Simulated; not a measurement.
## Charge state −1 of N_C-V_Si in SiC (F-43m)

One charge state (−1) of a complex in SiC (F-43m), run in a cell of 64 host atoms with 1 site emptied and 1 N put on a site of the host.

Method: plane-wave PAW DFT, r2SCAN; relaxation and single points of a defect supercell at fixed charge in a uniform background.

### 1. The structure

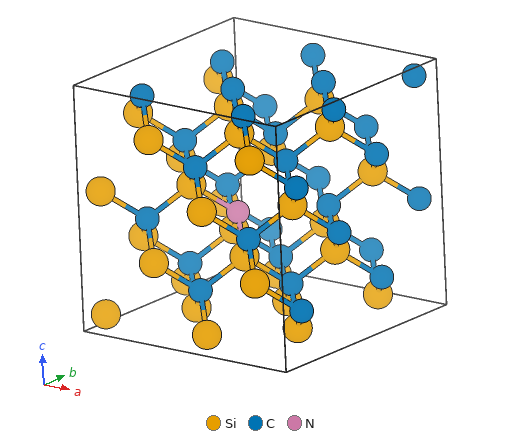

The cell as given, slightly off an axis (silicon orange, carbon blue, nitrogen pink). Bonds to atoms that aren't drawn are left out.

The cell holds 63 atoms: 31 Si, 31 C and 1 N. Its edges and angles: a = 8.713 Å, b = 8.713 Å, c = 8.713 Å, α = 90.0°, β = 90.0°, γ = 90.0°. It derives from SiC (space group F-43m). Nearest the centre at fractional (0.438, 0.438, 0.438): N8 at 0.94 Å, C46 at 2.37 Å, C53 at 2.37 Å, C31 at 2.37 Å, Si19 at 2.37 Å, Si34 at 2.37 Å, Si12 at 2.37 Å, C15 at 3.22 Å. The cell carries charge −1.

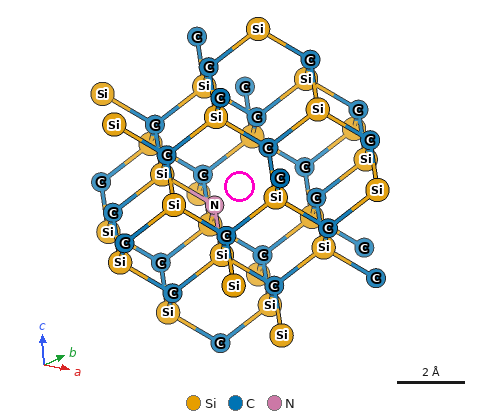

The atoms within 5 Å of the centre. A ring marks the centre wherever it is empty.

Known beforehand: the electronic dielectric constant, 7.06, and the static one, 10.43, computed on the host (DFPT, PBEsol, on the r2SCAN cell), and a cell off the functional's own equilibrium shifts the ionic part.

The cell's shortest repeat is 8.7 Å.

Spin is on, and the cell's moment is fixed at 2 μB.

### 2. Relaxation, r2SCAN

Each atom starts 0.05 Å or so off its site in a random direction: a symmetric start keeps its symmetry, and would miss off-centre moves and Jahn–Teller distortions. Forces are taken at the zone centre alone. The cell holds 1 electron more than the neutral one, with a uniform background that keeps it neutral on the whole. The moment is locked at 2 μB to get this spin state; other moments, where tried, are runs of their own.

qm1_M2.relax_smeared/input.yaml reads:

```yaml
crystal:
  lattice:
    - [8.71259865, 0.0, 0.0]
    - [0.0, 0.0, -8.71259865]
    - [0.0, 8.71259865, 0.0]
  atoms:
    - { symbol: Si, position: [0.0, 0.0, 0.0] }
    - { symbol: Si, position: [0.0, 0.25, 0.25] }
    - { symbol: Si, position: [0.25, 0.0, 0.25] }
    - { symbol: Si, position: [0.25, 0.25, 0.0] }
    - { symbol: C, position: [0.125, 0.125, 0.375] }
    - { symbol: C, position: [0.125, 0.375, 0.125] }
    - { symbol: C, position: [0.375, 0.125, 0.125] }
    - { symbol: "N", position: [0.375, 0.375, 0.375] }
    - { symbol: Si, position: [0.0, 0.0, 0.5] }
    - { symbol: Si, position: [0.0, 0.25, 0.75] }
    - { symbol: Si, position: [0.25, 0.0, 0.75] }
    - { symbol: Si, position: [0.25, 0.25, 0.5] }
    - { symbol: C, position: [0.125, 0.125, 0.875] }
    - { symbol: C, position: [0.125, 0.375, 0.625] }
    - { symbol: C, position: [0.375, 0.125, 0.625] }
    - { symbol: C, position: [0.375, 0.375, 0.875] }
    - { symbol: Si, position: [0.0, 0.5, 0.0] }
    - { symbol: Si, position: [0.0, 0.75, 0.25] }
    - { symbol: Si, position: [0.25, 0.5, 0.25] }
    - { symbol: Si, position: [0.25, 0.75, 0.0] }
    - { symbol: C, position: [0.125, 0.625, 0.375] }
    - { symbol: C, position: [0.125, 0.875, 0.125] }
    - { symbol: C, position: [0.375, 0.625, 0.125] }
    - { symbol: C, position: [0.375, 0.875, 0.375] }
    - { symbol: Si, position: [0.0, 0.5, 0.5] }
    - { symbol: Si, position: [0.0, 0.75, 0.75] }
    - { symbol: Si, position: [0.25, 0.5, 0.75] }
    - { symbol: Si, position: [0.25, 0.75, 0.5] }
    - { symbol: C, position: [0.125, 0.625, 0.875] }
    - { symbol: C, position: [0.125, 0.875, 0.625] }
    - { symbol: C, position: [0.375, 0.625, 0.625] }
    - { symbol: C, position: [0.375, 0.875, 0.875] }
    - { symbol: Si, position: [0.5, 0.0, 0.0] }
    - { symbol: Si, position: [0.5, 0.25, 0.25] }
    - { symbol: Si, position: [0.75, 0.0, 0.25] }
    - { symbol: Si, position: [0.75, 0.25, 0.0] }
    - { symbol: C, position: [0.625, 0.125, 0.375] }
    - { symbol: C, position: [0.625, 0.375, 0.125] }
    - { symbol: C, position: [0.875, 0.125, 0.125] }
    - { symbol: C, position: [0.875, 0.375, 0.375] }
    - { symbol: Si, position: [0.5, 0.0, 0.5] }
    - { symbol: Si, position: [0.5, 0.25, 0.75] }
    - { symbol: Si, position: [0.75, 0.0, 0.75] }
    - { symbol: Si, position: [0.75, 0.25, 0.5] }
    - { symbol: C, position: [0.625, 0.125, 0.875] }
    - { symbol: C, position: [0.625, 0.375, 0.625] }
    - { symbol: C, position: [0.875, 0.125, 0.625] }
    - { symbol: C, position: [0.875, 0.375, 0.875] }
    - { symbol: Si, position: [0.5, 0.5, 0.0] }
    - { symbol: Si, position: [0.5, 0.75, 0.25] }
    - { symbol: Si, position: [0.75, 0.5, 0.25] }
    - { symbol: Si, position: [0.75, 0.75, 0.0] }
    - { symbol: C, position: [0.625, 0.625, 0.375] }
    - { symbol: C, position: [0.625, 0.875, 0.125] }
    - { symbol: C, position: [0.875, 0.625, 0.125] }
    - { symbol: C, position: [0.875, 0.875, 0.375] }
    - { symbol: Si, position: [0.5, 0.75, 0.75] }
    - { symbol: Si, position: [0.75, 0.5, 0.75] }
    - { symbol: Si, position: [0.75, 0.75, 0.5] }
    - { symbol: C, position: [0.625, 0.625, 0.875] }
    - { symbol: C, position: [0.625, 0.875, 0.625] }
    - { symbol: C, position: [0.875, 0.625, 0.625] }
    - { symbol: C, position: [0.875, 0.875, 0.875] }
  host:
    repeats: [2, 2, 2]
    atoms:
      - { symbol: Si, position: [0.0, 0.0, 0.0] }
      - { symbol: Si, position: [0.0, 0.5, 0.5] }
      # ... 6 more atoms of the perfect host
total_charge: -1
basis:
  ecutwfc: 500
  xc_grid: 2
hamiltonian:
  xc: r2scan
kpoints:
  mp_grid: { grid: [1, 1, 1] }
magnetization:
  spin_polarized: true
  initial_magnetization: 2
  spin_locking: { lock_magnetization: hard }
scf:
  occupations: { method: fermi_dirac, width: 0.01 }
  max_iter: 100
output:
  forces: true
  charged_corrections:
    epsilon: 7.06
    static_epsilon: 10.43
    defect_position: [0.4375, 0.4375, 0.4375]
relax:
  f_tol: 0.01
  max_steps: 80
  random_displacement: { amplitude: 0.05, seed: 9486 }
checkpoint:
  write: "../qm1_M2.relax_smeared.run"
  compress: false
  write_wavefunctions: true
  write_every: 100000
```

Command:

```sh
dft run input.yaml --threads 4 --pin off --max-ram 9420MiB --backend cpu --events-out ev --progress --plain --runs-dir out
```

Numbers of over 12 decimals in the logs are rounded to 6 here.

Log:

```text
[... repeated set-up lines and file paths are left out, and long positions are rounded to six places ...]
Warning: This run holds its total moment fixed (magnetization.spin_locking.lock_magnetization: hard) and mixes its density by anderson or broyden (scf.mixing.algorithm, typed or taken by auto). [...]
Engine: dft, aarch64-unknown-linux-gnu
Pseudopotentials: kind: paw
Pseudopotential: Si, paw, valence charge 4, recommended cutoff 500 eV (meta_gga), Si.paw
Pseudopotential: C, paw, valence charge 4, recommended cutoff 500 eV (meta_gga), C.paw
Pseudopotential: N, paw, valence charge 5, recommended cutoff 500 eV (meta_gga), N.paw
Functional definition: r2SCAN
  parameter k0 = 0.174
  parameter k1 = 0.065
  parameter a1 = 4.9479
  exchange = r2scan_x(k0 = k0, k1 = k1, a1 = a1)
  correlation = r2scan_c
Crystal: 63 atoms, lattice volume = 661.368 Å³
Basis set: ecut = 500 eV, 16831 PW (Γ), exchange–correlation on 128×128×128 points (8 copies of the dense FFT grid, shifted against one another)
Bands: 191, of which v1, the nominal top of the filled ones, is band 127 counted from 1 (126 counted from 0)
Symmetry: 1 space group operations
k-points: 1
Non-local potential: Si, projectors of the file, l = 0: 2, l = 1: 2, l = 2: 2
Non-local potential: C, projectors of the file, l = 0: 2, l = 1: 2, l = 2: 1
Non-local potential: N, projectors of the file, l = 0: 2, l = 1: 2, l = 2: 1
PAW form: soft (Blöchl's): semilocal exchange-correlation on the pseudo side does not see the compensation charge
PAW frozen core: Si, regenerated for the run's functional (the file was generated under x = pbe(κ = 0.804, μ = 0.219515), c = pbe(β = 0.066725))
PAW frozen core: C, regenerated for the run's functional (the file was generated under x = pbe(κ = 0.804, μ = 0.219515), c = pbe(β = 0.066725))
PAW frozen core: N, regenerated for the run's functional (the file was generated under x = pbe(κ = 0.804, μ = 0.219515), c = pbe(β = 0.066725))
PAW one-centre angular grid: Si, 302 points (default); XC on 160 Gauss nodes
PAW one-centre angular grid: C, 302 points (default); XC on 239 of its mesh's 2573 points in the sphere
PAW one-centre angular grid: N, 302 points (default); XC on 160 Gauss nodes
Initial density: superposition of atomic densities (chi_scale 0.1, normalization cell, long waves kept (reshape's long-wave potential 0.29 eV rms))
Starting moments: Σ|m| = 2 μB on 63 of 63 sites
Initial wavefunctions: pseudopotential atomic-orbital guess
Functional: x = r2scan, c = r2scan; τ floored in thin density (d = 2e-4 eV/Å³)
SCF iter   1: F=—  HF=-28037.357517 eV  |F-HF|=—  |Δ(HF+E_count)|=         —  Δρ=7.45e-2 (↑7.30e-2 ↓7.45e-2)  dr2=1.84e2  dr2_τ=4.78e0  dr2_m=6.16e-1  M=2.000 μB ∫|m|=2.020 μB  β_m=1.20  ethr=3.10e-3  ⟨swp⟩=6.0  Hψ=1752  notcnv=0  defer=62
preconditioner: auto → Resta (q_TF=auto, 2.326 Å⁻¹)  ε∞=3.9  [insulator: Δε(μ)=0.179 eV  Ē_g=13.482 eV  σ=0.010 eV  W_gap=1.00  n_scr=146 (ndim 8)  ℏωp=23.0 eV  f_vac=0.000  D(μ)=0.03/eV (n_scr^D=0)  ε∞_Penn≈3.9]
spin=Collinear: Resta preconditioning applied to the charge; magnetization (m = ρ↑ − ρ↓) channel mixes plain (no charge-response kernel on spin).
SCF iter   2: F=—  HF=-28004.810210 eV  |F-HF|=—  |Δ(HF+E_count)|=    3.25e1  Δρ=4.35e-2 (↑4.27e-2 ↓4.35e-2)  dr2=5.77e1  dr2_τ=4.74e-1  dr2_m=3.30e-1  M=2.000 μB ∫|m|=2.302 μB  β_m=1.20  ethr=3.10e-3  ⟨swp⟩=3.5  Hψ=719  notcnv=0  defer=115  κ⁻¹=1.0e0(r=1)
SCF iter   3: F=—  HF=-27994.613789 eV  |F-HF|=—  |Δ(HF+E_count)|=    1.02e1  Δρ=1.92e-2 (↑1.92e-2 ↓1.89e-2)  dr2=8.04e0  dr2_τ=7.96e-2  dr2_m=1.17e-1  M=2.000 μB ∫|m|=2.529 μB  β_m=1.20  ethr=3.10e-3  ⟨swp⟩=3.5  Hψ=630  notcnv=0  defer=115  κ⁻¹=1.5e-1(r=2)
SCF iter   4: F=—  HF=-27995.060734 eV  |F-HF|=—  |Δ(HF+E_count)|=   4.47e-1  Δρ=1.12e-2 (↑1.12e-2 ↓1.11e-2)  dr2=1.94e0  dr2_τ=1.20e-2  dr2_m=7.64e-3  M=2.000 μB ∫|m|=2.430 μB  β_m=1.20  ethr=3.10e-3  ⟨swp⟩=2.5  Hψ=567  notcnv=0  defer=115  κ⁻¹=1.0e-2(r=3)
SCF iter   5: F=—  HF=-27995.330912 eV  |F-HF|=—  |Δ(HF+E_count)|=   2.70e-1  Δρ=5.74e-3 (↑5.62e-3 ↓5.74e-3)  dr2=5.02e-1  dr2_τ=3.90e-3  dr2_m=3.54e-3  M=2.000 μB ∫|m|=2.360 μB  β_m=1.20  ethr=7.63e-4  ⟨swp⟩=2.0  Hψ=462  notcnv=0  defer=115  κ⁻¹=3.5e-3(r=4)
SCF iter   6: F=—  HF=-27995.427346 eV  |F-HF|=—  |Δ(HF+E_count)|=   9.64e-2  Δρ=1.57e-3 (↑1.29e-3 ↓1.57e-3)  dr2=4.68e-2  dr2_τ=4.06e-4  dr2_m=2.36e-3  M=2.000 μB ∫|m|=2.340 μB  β_m=1.20  ethr=1.98e-4  ⟨swp⟩=3.0  Hψ=534  notcnv=0  defer=115  κ⁻¹=4.5e-4(r=5)
SCF iter   7: F=—  HF=-27995.434199 eV  |F-HF|=—  |Δ(HF+E_count)|=   6.85e-3  Δρ=8.15e-4 (↑6.86e-4 ↓8.15e-4)  dr2=1.62e-2  dr2_τ=1.03e-4  dr2_m=1.48e-4  M=2.000 μB ∫|m|=2.339 μB  β_m=1.20  ethr=1.84e-5  ⟨swp⟩=2.5  Hψ=494  notcnv=0  defer=115  κ⁻¹=1.2e-4(r=6)
SCF iter   8: F=—  HF=-27995.434906 eV  |F-HF|=—  |Δ(HF+E_count)|=   7.07e-4  Δρ=3.59e-4 (↑3.52e-4 ↓3.59e-4)  dr2=1.95e-3  dr2_τ=3.25e-5  dr2_m=9.02e-5  M=2.000 μB ∫|m|=2.341 μB  β_m=1.20  ethr=6.36e-6  ⟨swp⟩=3.0  Hψ=506  notcnv=0  defer=115  κ⁻¹=2.0e-5(r=7)
SCF iter   9: F=—  HF=-27995.436345 eV  |F-HF|=—  |Δ(HF+E_count)|=   1.44e-3  Δρ=2.54e-4 (↑2.46e-4 ↓2.54e-4)  dr2=9.44e-4  dr2_τ=7.59e-6  dr2_m=9.27e-6  M=2.000 μB ∫|m|=2.340 μB  β_m=1.20  ethr=7.67e-7  ⟨swp⟩=2.0  Hψ=602  notcnv=0  defer=115  κ⁻¹=2.2e-6(r=8)
SCF iter  10: F=—  HF=-27995.436590 eV  |F-HF|=—  |Δ(HF+E_count)|=   2.46e-4  Δρ=1.10e-4 (↑1.06e-4 ↓1.10e-4)  dr2=1.51e-4  dr2_τ=1.52e-6  dr2_m=5.56e-6  M=2.000 μB ∫|m|=2.340 μB  β_m=1.20  ethr=3.72e-7  ⟨swp⟩=2.5  Hψ=504  notcnv=0  defer=115  κ⁻¹=1.9e-6(r=8)
SCF iter  11: F=—  HF=-27995.436684 eV  |F-HF|=—  |Δ(HF+E_count)|=   9.33e-5  Δρ=3.94e-5 (↑3.50e-5 ↓3.94e-5)  dr2=2.43e-5  dr2_τ=3.29e-7  dr2_m=1.59e-6  M=2.000 μB ∫|m|=2.340 μB  β_m=1.20  ethr=5.93e-8  ⟨swp⟩=2.0  Hψ=521  notcnv=0  defer=115  κ⁻¹=5.0e-6(r=8)
SCF iter  12: F=—  HF=-27995.436694 eV  |F-HF|=—  |Δ(HF+E_count)|=   1.04e-5  Δρ=1.50e-5 (↑1.36e-5 ↓1.50e-5)  dr2=4.19e-6  dr2_τ=2.97e-8  dr2_m=7.09e-8  M=2.000 μB ∫|m|=2.339 μB  β_m=1.20  ethr=9.56e-9  ⟨swp⟩=2.5  Hψ=505  notcnv=0  defer=115  κ⁻¹=4.2e-6(r=8)
SCF iter  13: F=-27995.436692 eV  HF=-27995.436693 eV  |F-HF|=8.57e-7  |Δ(HF+E_count)|=   1.24e-6  Δρ=9.17e-6 (↑7.92e-6 ↓9.17e-6)  dr2=1.37e-6  dr2_τ=1.12e-8  dr2_m=3.66e-8  M=2.000 μB ∫|m|=2.339 μB  ethr=9.84e-10  ⟨swp⟩=4.0  Hψ=960  notcnv=0
SCF 1 converged in 13 iterations: F = -27995.436692 eV  dr2 = 1.37e-6
  greatest PAW one-centre occupation: 0.800 electrons in one spin orbital (limit 2), on the N atom at site 7 (counted from 0), in its partial waves of l = 0
[...]
SCF iter   4: F=—  HF=-27999.019855 eV  |F-HF|=—  |Δ(HF+E_count)|=   4.57e-5  Δρ=2.97e-5 (↑2.83e-5 ↓2.97e-5)  dr2=1.90e-5  dr2_τ=9.04e-8  dr2_m=2.88e-7  M=2.000 μB ∫|m|=2.324 μB  β_m=1.20  ethr=4.91e-8  ⟨swp⟩=2.0  Hψ=471  notcnv=0  defer=116  κ⁻¹=1.1e-2(r=3)
SCF iter   5: F=—  HF=-27999.020675 eV  |F-HF|=—  |Δ(HF+E_count)|=   8.20e-4  Δρ=1.29e-5 (↑1.21e-5 ↓1.29e-5)  dr2=2.40e-6  dr2_τ=2.90e-8  dr2_m=1.11e-7  M=2.000 μB ∫|m|=2.324 μB  β_m=1.20  ethr=7.48e-9  ⟨swp⟩=2.0  Hψ=494  notcnv=0  defer=116  κ⁻¹=4.8e-3(r=4)
SCF iter   6: F=—  HF=-27999.020676 eV  |F-HF|=—  |Δ(HF+E_count)|=   1.16e-6  Δρ=8.28e-6 (↑6.43e-6 ↓8.28e-6)  dr2=1.02e-6  dr2_τ=8.23e-9  dr2_m=3.44e-8  M=2.000 μB ∫|m|=2.324 μB  β_m=1.20  ethr=9.45e-10  ⟨swp⟩=2.0  Hψ=481  notcnv=0  defer=116  κ⁻¹=5.6e-4(r=5)
SCF iter   7: F=—  HF=-27999.020676 eV  |F-HF|=—  |Δ(HF+E_count)|=   2.67e-7  Δρ=5.07e-6 (↑5.07e-6 ↓5.02e-6)  dr2=4.79e-7  dr2_τ=2.12e-9  dr2_m=1.27e-9  M=2.000 μB ∫|m|=2.324 μB  β_m=1.20  ethr=4.01e-10  ⟨swp⟩=2.0  Hψ=499  notcnv=0  defer=116  κ⁻¹=1.5e-4(r=6)
SCF iter   8: F=—  HF=-27999.020677 eV  |F-HF|=—  |Δ(HF+E_count)|=   1.89e-7  Δρ=1.91e-6 (↑1.40e-6 ↓1.91e-6)  dr2=5.04e-8  dr2_τ=6.64e-10  dr2_m=3.38e-9  M=2.000 μB ∫|m|=2.324 μB  β_m=1.20  ethr=3.94e-11  ⟨swp⟩=2.5  Hψ=1237  notcnv=0  κ⁻¹=2.3e-5(r=7)
SCF iter   9: F=-27999.020677 eV  HF=-27999.020677 eV  |F-HF|=3.46e-9  |Δ(HF+E_count)|=   2.19e-8  Δρ=7.04e-7 (↑5.96e-7 ↓7.04e-7)  dr2=9.57e-9  dr2_τ=6.32e-11  dr2_m=2.78e-10  M=2.000 μB ∫|m|=2.324 μB  ethr=1.98e-11  ⟨swp⟩=4.0  Hψ=903  notcnv=0
SCF 6 converged in 9 iterations: F = -27999.020677 eV  dr2 = 9.57e-9
relax step   6: F+E_penalty+E_count = -27999.02067661 eV  Δ(F+E_penalty+E_count) = -3.196e-4 eV  max|allowed force component| = 8.861e-3 eV/Å  Δτ_max = 0.0085 Å  (9 SCF iters, accepted)
NSCF: frozen V_eff on 1 k-points
the band table was solved once a step of the walk had ended and its energy, with any forces and stress, was formed, with the checks that follow a solve (2078 applications of the Hamiltonian). They found nothing against the state; [...]
iter 1 solved again at ethr=3.78e-12 eV; its pass at ethr=3.10e-3 eV (dr2=9.59e-9 eV) is discarded
SCF iter   1: F=—  HF=-27999.020677 eV  |F-HF|=—  |Δ(HF+E_count)|=         —  Δρ=7.04e-7 (↑5.97e-7 ↓7.04e-7)  dr2=9.56e-9  dr2_τ=6.31e-11  dr2_m=2.78e-10  M=2.000 μB ∫|m|=2.324 μB  β_m=1.20  ethr=3.78e-12  ⟨swp⟩=1.0  Hψ=1062  notcnv=0
SCF iter   2: F=-27999.020677 eV  HF=-27999.020677 eV  |F-HF|=2.26e-9  |Δ(HF+E_count)|=   3.07e-9  Δρ=4.98e-7 (↑4.42e-7 ↓4.98e-7)  dr2=5.20e-9  dr2_τ=2.62e-11  dr2_m=3.38e-11  M=2.000 μB ∫|m|=2.324 μB  ethr=3.77e-12  ⟨swp⟩=3.0  Hψ=645  notcnv=0
SCF 7 converged in 2 iterations: F = -27999.020677 eV  dr2 = 5.20e-9
NSCF: frozen V_eff on 1 k-points
the band table was solved once a step of the walk had ended and its energy, with any forces and stress, was formed, with the checks that follow a solve (1437 applications of the Hamiltonian). They found nothing against the state; [...]
SCF converged after 2 iterations
Stability not checked: this state was not tested for a lower state beside it, because the mixer in use, unlike msr1, does not test its closes by its own steps (another_mixer; see scf.mixing.algorithm and scf.lower_state_search)
Magnetization: 2.0000 μB (128.0000 up, 126.0000 down)
Absolute magnetization: 2.3283 μB (∫|ρ↑−ρ↓|, with the PAW one-centre terms)
Spin contamination: 0.0249 ħ² per cell (⟨S²⟩ above its minimum at these occupations)
Per-site moments (μB) at R_I (Å): [(-2.4238677998741033e-5, 0.776369), (-0.00037583, 0.776771), (-0.000375806, 0.776766), [... 60 left out ...]
Free energy (F): -27999.020677 eV
Harris-Foulkes:  -27999.020677 eV  (|F-HF|=2.26e-9)
Internal energy: -27999.020677 eV  (E = F + TS)
E sigma→0 (E₀):  -27999.020677 eV
Fermi energy:    10.265902 (↑ 10.214416, ↓ 10.272441) eV
--- Per-component energies (eV) ---
  E_band       = 736.286452
  E_kinetic    = 4376.663023
  E_local      = -3668.289687  (includes V_loc(G=0)·N_el)
  E_nonlocal   = 1606.755902
  E_hartree    = 1161.265166
  E_xc         = -3209.747263
  E_vxc        = -3773.320708  (∫ρ·V_xc dr)
  E_paw        = -19360.459617  (= ΣΔE_a)
  E_vpaw       = -306.300252  (= ΣTr[D̂ρ^β])
  E_aug_tail   = 0.000275  (compensation charges beyond the density's cutoff)
  E_vtau       = 178.247592  (kinetic-family band-sum trace: ∫τ·v_τ [+ j·A + Jᵃ·Aᵃ] dr)
  E_ewald      = -8902.041503
  E_core_change = -3.166973  (= ΣΔE_core)
  E_smearing   = -0.000000  (= −TS)
  E_closure    = 0.000000  (closes the sum)
  E_deformation_potential = -17.694122  (in the stress; not in F)
  Σ components = -27999.020677   (vs F -27999.020677, Δ=0.00e0)
--- Forces (eV/Å), atoms counted from 1 ---
  atom   1  Si     0.00022937     0.00039686    -0.00038507
  atom   2  Si     0.00052508     0.00023497     0.00004980
  [... 5 atoms left out ...]
  atom   8  N      0.00045557     0.00123569    -0.00127283
  [... 3 atoms left out ...]
  atom  12  Si    -0.00016407    -0.00216932     0.00082292
  [... 2 atoms left out ...]
  atom  15  C      0.00140089     0.00121200    -0.00081228
  [... 3 atoms left out ...]
  atom  19  Si    -0.00106705    -0.00066328     0.00123663
  [... 11 atoms left out ...]
  atom  31  C     -0.00400059     0.00269825    -0.00294928
  [... 2 atoms left out ...]
  atom  34  Si    -0.00161959    -0.00034576     0.00069745
  [... 2 atoms left out ...]
  atom  37  C      0.00050629     0.00148377    -0.00072564
  [... 8 atoms left out ...]
  atom  46  C      0.00381877     0.00247218     0.00345759
  [... 4 atoms left out ...]
  atom  51  Si     0.00422368    -0.00579990     0.00681514
  [... 1 atom left out ...]
  atom  53  C      0.00381667    -0.00371380    -0.00217308
  [... 10 atoms left out ...]
  max |Σ_I F_I| component: 6.16e-3 eV/Å
--- Charged-cell corrections in eV (Makov–Payne, q = -1.000 e, ε = 10.430) ---
  F (periodic)     = -27999.020677  (uncorrected; the corrections below are reported, never added to it)
  E_corr1          = +0.224799  (monopole, q²α_M/2εL)
  F Makov-Payne    = -27998.795877  (F + E_corr1; no measured alignment; for a localised charge, not one spread in a band: unchecked)
  no potential alignment in this run, which stands beside a crystal: run the host's input off dft write-host-input, and read the two finished runs by dft place-levels (neither reads a slab, a wire or a sheet, whose cell leaves a vacuum)
--- Band table (eV) ---
  k-point 0 ↑: bands = ["-7.7455", "-6.8387", "-5.5226", "-5.5224", [... 183 left out ...] "18.5393", "18.6084", "18.6085", "18.6158"]
  k-point 0 ↓: bands = ["-7.7380", "-6.8092", "-5.5062", "-5.5061", [... 183 left out ...] "18.5607", "18.6333", "18.6509", "18.6510"]
--- Relaxed structure (6 steps of the walk, 5 accepted, 0 SCFs on fresh bases) ---
  F+E_penalty+E_count = -27999.02067661 eV   max|allowed force component| = 8.861e-3 eV/Å
  atoms:
    - { symbol: Si, position: [0.000141, -5.006914263387897e-5, -0.000300] }
    - { symbol: Si, position: [-0.000138, 0.249816, 0.249563] }
    [... 5 atoms left out ...]
    - { symbol: N, position: [0.357682, 0.357483, 0.357230] }
    [... 3 atoms left out ...]
    - { symbol: Si, position: [0.251749, 0.251560, 0.494423] }
    [... 2 atoms left out ...]
    - { symbol: C, position: [0.375183, 0.127511, 0.622150] }
    [... 3 atoms left out ...]
    - { symbol: Si, position: [0.251752, 0.494671, 0.251304] }
    [... 11 atoms left out ...]
    - { symbol: C, position: [0.365164, 0.637132, 0.636880] }
    [... 2 atoms left out ...]
    - { symbol: Si, position: [0.494864, 0.251554, 0.251299] }
    [... 2 atoms left out ...]
    - { symbol: C, position: [0.622596, 0.127508, 0.374737] }
    [... 8 atoms left out ...]
    - { symbol: C, position: [0.637332, 0.364967, 0.636890] }
    [... 4 atoms left out ...]
    - { symbol: Si, position: [0.748375, 0.500103, 0.252415] }
    [... 1 atom left out ...]
    - { symbol: C, position: [0.637342, 0.637160, 0.364698] }
    [... 10 atoms left out ...]
```

Elapsed: 83 s, on 4 threads of Arm Neoverse V2, shared host; peak memory 1.4 GiB.

(Continued in part 2 of 2.)

[Logs are printed without paths, hosts, clocks, repeated set-up lines and the standing remarks that a program may print on its own settings, such as how far it seeks lower states.]

[Hosts, paths, dates, database ids (printed as entryN), source tags and the programs' standing remarks are cut or masked in the printed files.]

[A defect's name tells the site on which it was built; relaxed atoms can leave that site.]

[For some hosts the program warned that the k-mesh of the response run may be too coarse for force constants and the static dielectric constant; such warnings are not shown here.]
